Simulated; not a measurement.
Geometry relaxation, with input and output: GeRh (part 1 of 2)

System: GeRh (Pnma, 8 atoms in the cell).
Method: DFT, PBE, plane waves, PAW, no spin polarisation.

The structure derives from an entry of the Crystallography Open Database.

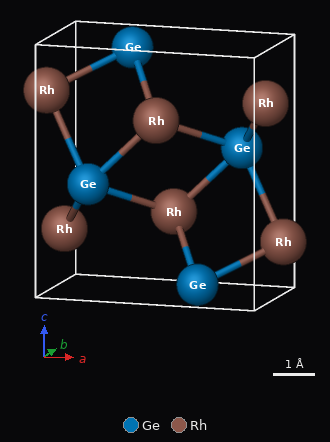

Fig. 1: The starting structure (ball-and-stick view of the cell of the calculation, seen slightly off an axis). Near neighbours in the crystal (not all of them lie inside the picture): Ge has 6 Rh at 2.48 to 2.57 Å; Rh has 6 Ge at 2.48 to 2.57 Å.

**Input**
```yaml
crystal:
  lattice:
    - [5.7483999182, 0.0, 0.0]
    - [0.0, 3.274933311, 0.0]
    - [0.0, 0.0, 6.4383973798]
  atoms:
    - { symbol: Ge, position: [0.8056456733, 0.75, 0.5644900746] }
    - { symbol: Ge, position: [0.1943543267, 0.25, 0.4355099254] }
    - { symbol: Ge, position: [0.6943543267, 0.25, 0.0644900746] }
    - { symbol: Ge, position: [0.3056456733, 0.75, 0.9355099254] }
    - { symbol: Rh, position: [0.9947161067, 0.75, 0.2030871101] }
    - { symbol: Rh, position: [0.0052838933, 0.25, 0.7969128899] }
    - { symbol: Rh, position: [0.5052838933, 0.25, 0.7030871101] }
    - { symbol: Rh, position: [0.4947161067, 0.75, 0.2969128899] }
basis:
  ecutwfc: 240.0
kpoints:
  mp_grid: { grid: [6, 12, 6] }
hamiltonian:
  xc: pbe
scf:
  occupations: { method: gaussian, width: 0.1 }
output:
  forces: true
  stress: true
  eigenvalues: true
  write_density: true
  write_potential: true
  elf: true
  volumetric_format: npy
relax:
  adjacent_minimum: "off"
  f_tol: 0.001
  max_steps: 60
  cell: { stress_tol: 0.01 }
```

Hardware: 1 thread of Arm Neoverse V1, 24 GiB of memory available, shared host.

Run as:
```bash
dft run input.yaml --threads 1 --pin off --max-ram 2560MiB --backend cpu --events-out ev --progress --plain --runs-dir out
```

**Output**
```
Warning: basis.ecutwfc = 240 eV is below the records' recommended 420 eV, and the density's cutoff is lower with it unless basis.ecutrho_ratio is high enough to keep the records' density cutoff: compare with a run at a higher cutoff
Engine: dft, aarch64-unknown-linux-gnu
Pseudopotentials: kind: paw
Pseudopotential: Ge, paw, valence charge 14, recommended cutoff 420 eV (normal), Ge.paw
Pseudopotential: Rh, paw, valence charge 17, recommended cutoff 420 eV (normal), Rh.paw
Functional definition: PBE
  parameter kappa = 0.804
  parameter beta = 0.06672455060314922
  exchange = pbe_x(kappa = kappa, mu = beta*pi^2/3)
  correlation = pbe_c(beta = beta)
Crystal: 8 atoms, lattice volume = 121.207 Å³
Basis set: ecut = 240 eV, 1023 PW (Γ), exchange–correlation on 60×36×72 points (8 copies of the dense FFT grid, shifted against one another)
Bands: 75, of which v1, the nominal top of the filled ones, is band 62 counted from 1 (61 counted from 0)
Symmetry: 8 space group operations
Space group: Pnma (ITA 62), of the structure as read, at distance tolerance 4.9e-5 Å
k-points: 112 of 432
Non-local potential: Ge, projectors of the file, l = 0: 2, l = 1: 2, l = 2: 3, l = 3: 1
Non-local potential: Rh, projectors of the file, l = 0: 3, l = 1: 2, l = 2: 2, l = 3: 1
PAW form: soft (Blöchl's): semilocal exchange-correlation on the pseudo side does not see the compensation charge
PAW one-centre angular grid: Ge, 590 points (default); XC on 64 Gauss nodes
PAW one-centre angular grid: Rh, 590 points (default); XC on 64 Gauss nodes
Initial density: superposition of atomic densities (neutral atoms: chi_scale 0, normalization atom), corrected by the library's trained network
Initial wavefunctions: pseudopotential atomic-orbital guess
Functional: x = pbe(κ = 0.804, μ = 0.2195149727645171), c = pbe(β = 0.06672455060314922)
SCF iter   1: F=—  HF=-42780.308617 eV  |F-HF|=—  |Δ(HF+E_count)|=         —  Δρ=4.78e-2  dr2=1.30e0  ethr=1.77e-3  ⟨swp⟩=4.9  Hψ=25439  notcnv=0  defer=164
preconditioner: auto → Kerker (q_TF=auto, 2.739 Å⁻¹)  [metal: Δε(μ)=0.003 eV  Ē_g=17.112 eV  σ=0.100 eV  W_gap=0.02  n_scr=42 (ndim 8)  ℏωp=32.4 eV  f_vac=0.001  D(μ)=3.62/eV (n_scr^D=26)]
SCF iter   2: F=—  HF=-42779.136299 eV  |F-HF|=—  |Δ(HF+E_count)|=    1.17e0  Δρ=2.31e-2  dr2=2.80e-1  ethr=1.05e-3  ⟨swp⟩=2.0  Hψ=15674  notcnv=0  defer=678
SCF iter   3: F=—  HF=-42779.076316 eV  |F-HF|=—  |Δ(HF+E_count)|=   6.00e-2  Δρ=7.12e-3  dr2=2.78e-2  ethr=2.26e-4  ⟨swp⟩=2.0  Hψ=15437  notcnv=0  defer=678
SCF iter   4: F=—  HF=-42779.069027 eV  |F-HF|=—  |Δ(HF+E_count)|=   7.29e-3  Δρ=2.33e-3  dr2=5.48e-3  ethr=2.24e-5  ⟨swp⟩=2.0  Hψ=8170  notcnv=0  defer=678
SCF iter   5: F=—  HF=-42779.066693 eV  |F-HF|=—  |Δ(HF+E_count)|=   2.33e-3  Δρ=3.29e-4  dr2=1.43e-4  ethr=4.42e-6  ⟨swp⟩=2.0  Hψ=12589  notcnv=0  defer=678
SCF iter   6: F=—  HF=-42779.066675 eV  |F-HF|=—  |Δ(HF+E_count)|=   1.85e-5  Δρ=8.47e-5  dr2=1.13e-5  ethr=1.16e-7  ⟨swp⟩=2.4  Hψ=13699  notcnv=0  defer=678
SCF iter   7: F=—  HF=-42779.066624 eV  |F-HF|=—  |Δ(HF+E_count)|=   5.04e-5  Δρ=2.78e-5  dr2=1.08e-6  ethr=9.13e-9  ⟨swp⟩=2.6  Hψ=13939  notcnv=0  defer=678
SCF iter   8: F=-42779.066624 eV  HF=-42779.066624 eV  |F-HF|=3.28e-9  |Δ(HF+E_count)|=   3.00e-8  Δρ=8.11e-6  dr2=7.91e-8  ethr=8.06e-11  ⟨swp⟩=10.0  Hψ=52037  notcnv=0
SCF 1 converged in 8 iterations: F = -42779.066624 eV  dr2 = 7.91e-8
  greatest PAW one-centre occupation: 1.015 electrons in one spin orbital (limit 2), on the Rh atom at site 7 (counted from 0), in its partial waves of l = 1
relax step   1: F+E_penalty+E_count = -42779.06662419 eV  Δ(F+E_penalty+E_count) = +0.000e0 eV  max|allowed force component| = 6.684e-4 eV/Å  Δτ_max = 0.0000 Å  P = -0.003 GPa  Ω = 121.207 Å³  (8 SCF iters, dr2 threshold 1.00e-7 eV, accepted)
Crystal: 8 atoms, lattice volume = 121.214 Å³
Basis set: ecut = 240 eV, 1027 PW (Γ), exchange–correlation on 60×36×72 points (8 copies of the dense FFT grid, shifted against one another)
Initial density: handed on by an earlier stage of this run
Initial wavefunctions: those handed on with the density
iter 1 solved again at ethr=9.71e-9 eV; its pass at ethr=3.10e-3 eV (dr2=1.20e-5 eV) is discarded
SCF iter   1: F=—  HF=-42779.060345 eV  |F-HF|=—  |Δ(HF+E_count)|=         —  Δρ=1.39e-4  dr2=7.77e-6  ethr=9.71e-9  ⟨swp⟩=2.5  Hψ=31481  notcnv=0
preconditioner: auto → Kerker (q_TF=auto, 2.739 Å⁻¹)  [metal: Δε(μ)=0.033 eV  Ē_g=17.714 eV  σ=0.100 eV  W_gap=0.18  n_scr=42 (ndim 8)  ℏωp=32.4 eV  f_vac=0.001  D(μ)=3.26/eV (n_scr^D=18)]
SCF iter   2: F=—  HF=-42779.060292 eV  |F-HF|=—  |Δ(HF+E_count)|=   5.24e-5  Δρ=7.30e-5  dr2=2.29e-6  ethr=6.27e-9  ⟨swp⟩=2.6  Hψ=14050  notcnv=0
SCF iter   3: F=—  HF=-42779.060292 eV  |F-HF|=—  |Δ(HF+E_count)|=   2.56e-7  Δρ=1.32e-5  dr2=1.22e-7  ethr=1.84e-9  ⟨swp⟩=2.0  Hψ=14909  notcnv=0
SCF iter   4: F=—  HF=-42779.060292 eV  |F-HF|=—  |Δ(HF+E_count)|=   3.10e-9  Δρ=3.24e-6  dr2=1.46e-8  ethr=9.85e-11  ⟨swp⟩=2.0  Hψ=10950  notcnv=0
iter 5 did not close the SCF: its close was put off for the readings that it lacked (scf_convergence_deferred on its scf_iter line)
SCF iter   5: F=-42779.060292 eV  HF=-42779.060292 eV  |F-HF|=7.28e-10  |Δ(HF+E_count)|=   6.16e-9  Δρ=1.66e-6  dr2=3.32e-9  ethr=1.18e-11  ⟨swp⟩=2.0  Hψ=12816  notcnv=0
SCF iter   6: F=-42779.060292 eV  HF=-42779.060292 eV  |F-HF|=0.00e0  |Δ(HF+E_count)|=  1.16e-10  Δρ=4.78e-7  dr2=2.33e-10  ethr=2.68e-12  ⟨swp⟩=4.3  Hψ=38571  notcnv=0
SCF 2 converged in 6 iterations: F = -42779.060292 eV  dr2 = 2.33e-10
[... from here on the iterations of each SCF are left out, up to the last one ...]
relax step   2: F+E_penalty+E_count = -42779.06029190 eV  Δ(F+E_penalty+E_count) = +6.332e-3 eV  max|allowed force component| = 2.837e-3 eV/Å  Δτ_max = 0.0005 Å  P = -0.047 GPa  Ω = 121.214 Å³  energy of the carried Pulay correction = -6.233e-3 eV  (6 SCF iters, dr2 threshold 5.25e-9 eV, rejected (line search))
preconditioner: auto → Kerker (q_TF=auto, 2.739 Å⁻¹)  [metal: Δε(μ)=0.034 eV  Ē_g=17.715 eV  σ=0.100 eV  W_gap=0.19  n_scr=42 (ndim 8)  ℏωp=32.4 eV  f_vac=0.001  D(μ)=3.27/eV (n_scr^D=18)]
SCF 3 converged in 8 iterations: F = -42779.066869 eV  dr2 = 7.69e-13
relax step   3: F+E_penalty+E_count = -42779.06686888 eV  Δ(F+E_penalty+E_count) = -2.447e-4 eV  max|allowed force component| = 3.039e-4 eV/Å  Δτ_max = 0.0001 Å  P = -0.001 GPa  Ω = 121.207 Å³  energy of the carried Pulay correction = +2.428e-4 eV  (8 SCF iters, accepted)
Initial wavefunctions: pseudopotential atomic-orbital guess (no wavefunctions were taken with the density)
SCF 4 converged in 7 iterations: F = -42779.060479 eV  dr2 = 2.80e-13
relax step   4: F+E_penalty+E_count = -42779.06047906 eV  Δ(F+E_penalty+E_count) = +6.390e-3 eV  max|allowed force component| = 7.937e-4 eV/Å  Δτ_max = 0.0000 Å  P = +0.011 GPa  Ω = 121.207 Å³  stress off target by 4.44e-2 GPa  SCF on the basis re-selected at this cell (its energy is not comparable with the rows above)  (7 SCF iters)
basis re-selected at this cell: Δ(F+E_penalty+E_count) = +6.390e-3 eV, ΔP = +0.012 GPa vs the last step (what re-selecting the basis moved, of the pressure what is left beyond the Pulay correction that the steps carried, after the strain that the cell walked since its last selection, with what the two solves' SCF thresholds leave and, on support functions, any second-order correction that the steps lacked; it is no measure of the basis error at this ecutwfc). This SCF's stress stands 4.44e-2 GPa from its target on what of the cell is left free (relax.cell.stress_tol is 1.00e-2 GPa) and its largest allowed force component is 7.94e-4 eV/Å (relax.f_tol is 1.00e-3 eV/Å): not within both, so this SCF does not close the relaxation
Crystal: 8 atoms, lattice volume = 121.208 Å³
preconditioner: auto → Kerker (q_TF=auto, 2.739 Å⁻¹)  [metal: Δε(μ)=0.034 eV  Ē_g=17.715 eV  σ=0.100 eV  W_gap=0.19  n_scr=42 (ndim 8)  ℏωp=32.4 eV  f_vac=0.001  D(μ)=3.26/eV (n_scr^D=18)]
SCF 5 converged in 6 iterations: F = -42779.059389 eV  dr2 = 7.92e-12
relax step   5: F+E_penalty+E_count = -42779.05938876 eV  Δ(F+E_penalty+E_count) = +1.090e-3 eV  max|allowed force component| = 4.132e-4 eV/Å  Δτ_max = 0.0001 Å  P = +0.003 GPa  Ω = 121.208 Å³  energy of the carried Pulay correction = -1.091e-3 eV  (6 SCF iters, dr2 threshold 4.92e-9 eV, accepted)
preconditioner: auto → Kerker (q_TF=auto, 2.739 Å⁻¹)  [metal: Δε(μ)=0.033 eV  Ē_g=17.720 eV  σ=0.100 eV  W_gap=0.18  n_scr=42 (ndim 8)  ℏωp=32.4 eV  f_vac=0.001  D(μ)=3.25/eV (n_scr^D=18)]
the search or the solves at the SCF's close seem to have found levels that the self-consistency loop had missed (the run counts 1). By its estimate they hold under 1e-12 electrons; where the run keeps them, the occupations were computed again with them
SCF 6 converged in 10 iterations: F = -42779.062501 eV  dr2 = 5.85e-13
relax step   6: F+E_penalty+E_count = -42779.06250075 eV  Δ(F+E_penalty+E_count) = -3.112e-3 eV  max|allowed force component| = 8.500e-4 eV/Å  Δτ_max = 0.0000 Å  P = -0.005 GPa  Ω = 121.208 Å³  stress off target by 1.42e-2 GPa  SCF on the basis re-selected at this cell (its energy is not comparable with the rows above)  (10 SCF iters)
basis re-selected at this cell: Δ(F+E_penalty+E_count) = -3.112e-3 eV, ΔP = -0.007 GPa vs the last step (what re-selecting the basis moved, of the pressure what is left beyond the Pulay correction that the steps carried, after the strain that the cell walked since its last selection, with what the two solves' SCF thresholds leave and, on support functions, any second-order correction that the steps lacked; it is no measure of the basis error at this ecutwfc). This SCF's stress stands 1.42e-2 GPa from its target on what of the cell is left free (relax.cell.stress_tol is 1.00e-2 GPa) and its largest allowed force component is 8.50e-4 eV/Å (relax.f_tol is 1.00e-3 eV/Å): not within both, so this SCF does not close the relaxation
SCF 7 converged in 8 iterations: F = -42779.063240 eV  dr2 = 1.97e-14
relax step   7: F+E_penalty+E_count = -42779.06323950 eV  Δ(F+E_penalty+E_count) = -7.388e-4 eV  max|allowed force component| = 8.084e-4 eV/Å  Δτ_max = 0.0000 Å  P = +0.002 GPa  Ω = 121.207 Å³  energy of the carried Pulay correction = +7.386e-4 eV  (8 SCF iters, accepted)
SCF 8 converged in 10 iterations: F = -42779.064971 eV  dr2 = 1.24e-17
relax step   8: F+E_penalty+E_count = -42779.06497122 eV  Δ(F+E_penalty+E_count) = -1.732e-3 eV  max|allowed force component| = 8.199e-4 eV/Å  Δτ_max = 0.0000 Å  P = -0.010 GPa  Ω = 121.207 Å³  stress off target by 1.78e-2 GPa  SCF on the basis re-selected at this cell (its energy is not comparable with the rows above)  (10 SCF iters)
basis re-selected at this cell: Δ(F+E_penalty+E_count) = -1.732e-3 eV, ΔP = -0.011 GPa vs the last step (what re-selecting the basis moved, of the pressure what is left beyond the Pulay correction that the steps carried, after the strain that the cell walked since its last selection, with what the two solves' SCF thresholds leave and, on support functions, any second-order correction that the steps lacked; it is no measure of the basis error at this ecutwfc). This SCF's stress stands 1.78e-2 GPa from its target on what of the cell is left free (relax.cell.stress_tol is 1.00e-2 GPa) and its largest allowed force component is 8.20e-4 eV/Å (relax.f_tol is 1.00e-3 eV/Å): not within both, so this SCF does not close the relaxation
Crystal: 8 atoms, lattice volume = 121.206 Å³
SCF 9 converged in 8 iterations: F = -42779.066119 eV  dr2 = 3.37e-14
relax step   9: F+E_penalty+E_count = -42779.06611880 eV  Δ(F+E_penalty+E_count) = -1.148e-3 eV  max|allowed force component| = 7.175e-4 eV/Å  Δτ_max = 0.0000 Å  P = +0.000 GPa  Ω = 121.206 Å³  energy of the carried Pulay correction = +1.147e-3 eV  (8 SCF iters, accepted)
SCF 10 converged in 14 iterations: F = -42779.066119 eV  dr2 = 2.52e-17
relax step  10: F+E_penalty+E_count = -42779.06611880 eV  Δ(F+E_penalty+E_count) = +0.000e0 eV  max|allowed force component| = 7.176e-4 eV/Å  Δτ_max = 0.0000 Å  P = -0.010 GPa  Ω = 121.206 Å³  stress off target by 2.07e-2 GPa  SCF on the basis re-selected at this cell (its energy is not comparable with the rows above)  (14 SCF iters)
basis re-selected at this cell: Δ(F+E_penalty+E_count) = +0.000e0 eV, ΔP = -0.011 GPa vs the last step (what re-selecting the basis moved, of the pressure what is left beyond the Pulay correction that the steps carried, after the strain that the cell walked since its last selection, with what the two solves' SCF thresholds leave and, on support functions, any second-order correction that the steps lacked; it is no measure of the basis error at this ecutwfc). This SCF's stress stands 2.07e-2 GPa from its target on what of the cell is left free (relax.cell.stress_tol is 1.00e-2 GPa) and its largest allowed force component is 7.18e-4 eV/Å (relax.f_tol is 1.00e-3 eV/Å): not within both, so this SCF does not close the relaxation
Crystal: 8 atoms, lattice volume = 121.204 Å³
SCF 11 converged in 6 iterations: F = -42779.067514 eV  dr2 = 1.76e-12
relax step  11: F+E_penalty+E_count = -42779.06751420 eV  Δ(F+E_penalty+E_count) = -1.395e-3 eV  max|allowed force component| = 5.508e-4 eV/Å  Δτ_max = 0.0000 Å  P = +0.002 GPa  Ω = 121.204 Å³  energy of the carried Pulay correction = +1.395e-3 eV  (6 SCF iters, accepted)
iter 1 solved again at ethr=4.26e-8 eV; its pass at ethr=3.10e-3 eV (dr2=5.28e-5 eV) is discarded
SCF iter   1: F=—  HF=-42779.063866 eV  |F-HF|=—  |Δ(HF+E_count)|=         —  Δρ=1.01e-5  dr2=7.24e-8  ethr=4.26e-8  ⟨swp⟩=3.1  Hψ=47061  notcnv=0
SCF iter   2: F=—  HF=-42779.063821 eV  |F-HF|=—  |Δ(HF+E_count)|=   4.46e-5  Δρ=4.20e-6  dr2=8.06e-9  ethr=5.83e-11  ⟨swp⟩=2.2  Hψ=15421  notcnv=0
SCF iter   3: F=—  HF=-42779.063821 eV  |F-HF|=—  |Δ(HF+E_count)|=   1.64e-9  Δρ=1.43e-6  dr2=1.23e-9  ethr=6.50e-12  ⟨swp⟩=2.0  Hψ=13548  notcnv=0
SCF iter   4: F=—  HF=-42779.063821 eV  |F-HF|=—  |Δ(HF+E_count)|=  5.82e-11  Δρ=5.08e-7  dr2=2.06e-10  ethr=1.00e-12  ⟨swp⟩=2.0  Hψ=12969  notcnv=0
SCF iter   5: F=—  HF=-42779.063821 eV  |F-HF|=—  |Δ(HF+E_count)|=  6.55e-11  Δρ=1.94e-7  dr2=3.76e-11  ethr=1.00e-12  ⟨swp⟩=1.0  Hψ=8400  notcnv=0
iter 6 did not close the SCF: its close was put off for the readings that it lacked (scf_convergence_deferred on its scf_iter line)
SCF iter   6: F=-42779.063821 eV  HF=-42779.063821 eV  |F-HF|=7.28e-12  |Δ(HF+E_count)|=    0.00e0  Δρ=6.09e-8  dr2=2.76e-12  ethr=1.00e-12  ⟨swp⟩=1.0  Hψ=8400  notcnv=0
iter 7 did not close the SCF: its close was put off for the readings that it lacked (scf_convergence_deferred on its scf_iter line)
SCF iter   7: F=-42779.063821 eV  HF=-42779.063821 eV  |F-HF|=0.00e0  |Δ(HF+E_count)|=  7.28e-12  Δρ=8.40e-9  dr2=8.03e-14  ethr=1.00e-12  ⟨swp⟩=1.0  Hψ=8400  notcnv=0
iter 8 did not close the SCF: its close was put off for the readings that it lacked (scf_convergence_deferred on its scf_iter line)
SCF iter   8: F=-42779.063821 eV  HF=-42779.063821 eV  |F-HF|=7.28e-12  |Δ(HF+E_count)|=    0.00e0  Δρ=1.90e-9  dr2=3.91e-15  ethr=1.00e-12  ⟨swp⟩=1.0  Hψ=8400  notcnv=0
iter 9 did not close the SCF: its close was put off for the readings that it lacked (scf_convergence_deferred on its scf_iter line)
SCF iter   9: F=-42779.063821 eV  HF=-42779.063821 eV  |F-HF|=0.00e0  |Δ(HF+E_count)|=    0.00e0  Δρ=5.91e-10  dr2=4.90e-16  ethr=1.00e-12  ⟨swp⟩=1.0  Hψ=8400  notcnv=0
SCF iter  10: F=-42779.063821 eV  HF=-42779.063821 eV  |F-HF|=0.00e0  |Δ(HF+E_count)|=    0.00e0  Δρ=2.44e-10  dr2=3.96e-17  ethr=1.00e-12  ⟨swp⟩=1.3  Hψ=17365  notcnv=0
SCF 12 converged in 10 iterations: F = -42779.063821 eV  dr2 = 3.96e-17
relax step  12: F+E_penalty+E_count = -42779.06382126 eV  Δ(F+E_penalty+E_count) = +3.693e-3 eV  max|allowed force component| = 6.934e-4 eV/Å  Δτ_max = 0.0000 Å  P = -0.002 GPa  Ω = 121.204 Å³  stress off target by 7.65e-3 GPa  SCF on the basis re-selected at this cell (its energy is not comparable with the rows above)  (10 SCF iters)
```

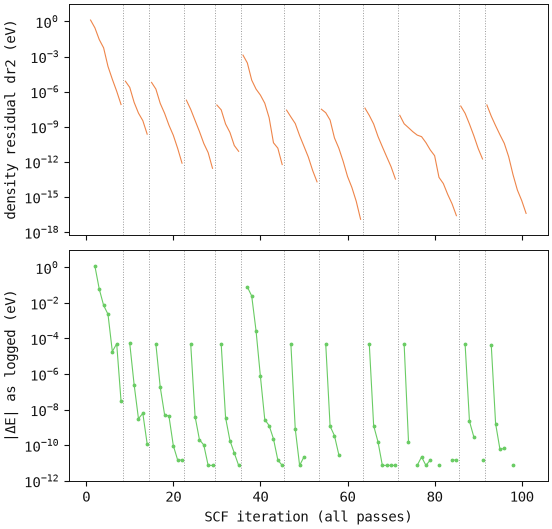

Fig. 2: Convergence of the self-consistent field: density residual dr2 and size of the energy change against the SCF iteration. The dotted lines part the SCF passes of the relaxation: geometry steps, rejected trials and re-solves on a re-selected basis. The 12 passes take 6 to 14 iterations each, 101 in all.

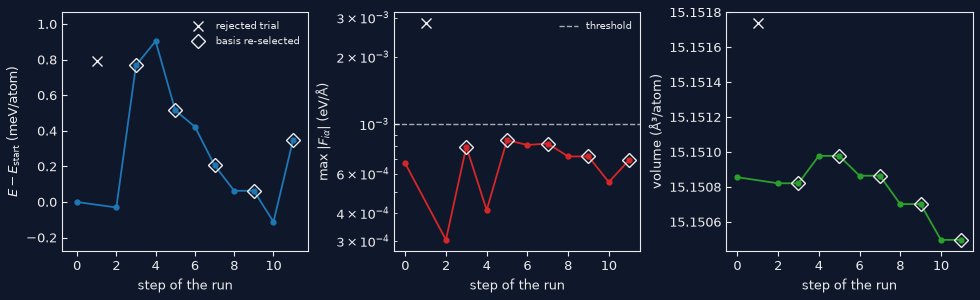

Fig. 3: Progress of the relaxation, step by step (the first geometry is step 0 here and step 1 in the log). No atom moves by more than 0.005 Å. The lattice vectors keep their values. The space group stays Pnma (No. 62). Over 6 geometry steps the energy falls by 0.1 meV per atom. The largest force component goes from 0.00067 to 0.00069 eV/Å. Pressure: 0.00 GPa at the start and 0.00 GPa at the end. The line search rejected the trial step at point 1 (counted from 0) and went back. 4 further SCFs at an unchanged geometry re-selected the plane-wave basis for the new cell. The energy change given includes the shifts at the re-selections in mid-walk, which come without any move. A last SCF at the same geometry on a re-selected plane-wave basis shifts the energy by +0.5 meV per atom.

Time and hardware: the PBE cell relaxation behind this (8 atoms in its input) needed 6.6 min on one thread of Arm Neoverse V1. The machine was shared, and the program was a development build.
